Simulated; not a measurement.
# HfS₂: zone-centre modes as displacements

HfS₂ (space group P3̄m1, No. 164). The arrows show how the atoms move in one of the vibrations at the zone centre; half a period later all arrows turn round. Modes computed with PBE by linear response (a plane-wave cutoff of 1143 eV and 10 × 10 × 6 k-points).

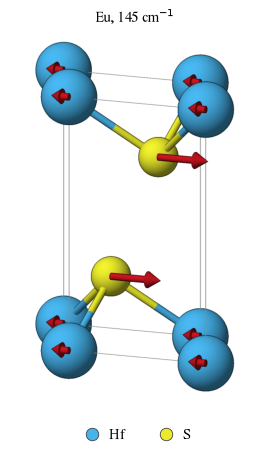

The Eu mode at 145 cm⁻¹ is twofold, so the motion can also point elsewhere; in it S has 74 % of the kinetic energy.

Its layers are held together partly by dispersion forces, which PBE leaves out, so spacings and soft modes between them are uncertain.

Run time: 27 min on 4 threads of Intel Xeon at 2.70GHz, shared host (DFPT phonons and electron-phonon coupling, PBE, HfS2, 3 atoms, k-mesh 10×10×6, cutoff 1143 eV).
